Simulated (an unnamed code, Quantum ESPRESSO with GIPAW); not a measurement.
# ³⁹K MAS NMR of K₂SO₃ at two fields

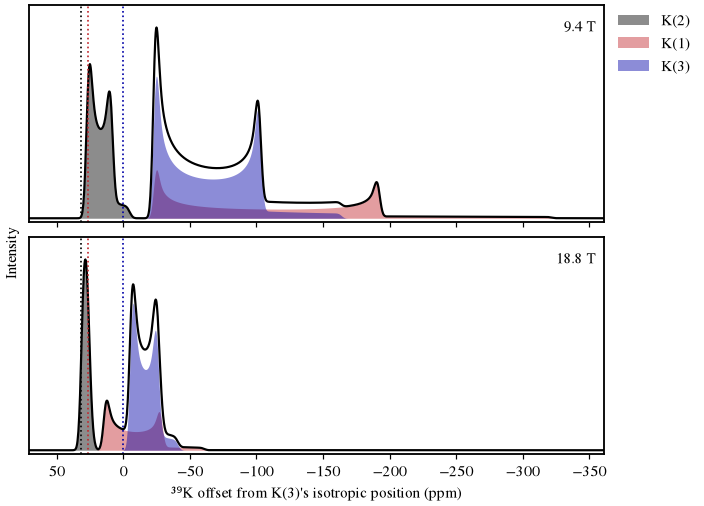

K₂SO₃, trigonal, space group P3̄m1 (No. 164). The magnetic shielding tensors come from a GIPAW calculation (PBE, Quantum ESPRESSO), with the atoms as given. The field gradients at the nuclei come from a PBE calculation by the unnamed code on the same atoms. ³⁹K has spin 3/2. Drawn is its central transition under fast spinning, to second order in the quadrupolar coupling, with 4.4 ppm of broadening; dotted lines mark the isotropic shifts.

| site | neighbours | atoms in the computed cell | offset (ppm) | C_Q (MHz) | η |
| --- | --- | --- | --- | --- | --- |
| K(2) | six O at 2.65 Å | 1 | 32.0 | 0.45 | 0.00 |
| K(1) | six O at 2.81 Å | 1 | 26.3 | 1.40 | 0.00 |
| K(3) | nine O at 3.06 to 3.24 Å | 2 | 0.0 | 0.96 | 0.00 |

Each site gives one such line: its steps and horns come from crystallites in all orientations, not from several sites. The second-order effect pulls the line to the right of its isotropic position, the centre of gravity of K(1) by 139.5 ppm at 9.4 T and by 34.9 ppm at 18.8 T. In ppm it falls with the square of the field, so the width shrinks by the same factor, 4.0. K(1) has the larger coupling and therefore the broader line of the set. Whether K₂SO₃ takes this structure at room conditions isn't tested here.

Wall times in the study that this comes from, which may hold more runs than are used here (PBE, K2SO3, 12 atoms), on shared hosts:

| program | run | k-mesh | cutoff | hardware | wall time |
| --- | --- | --- | --- | --- | --- |
| unnamed code | SCF and fields at the nuclei | 4×4×3 | 420 eV | 4 threads of Arm Neoverse V1 | 2.9 s |

Each time is that of one step. Some steps read the files of earlier runs, which need not all be listed here.

[This study's Quantum ESPRESSO runs used a patched development version (8.0dev).]
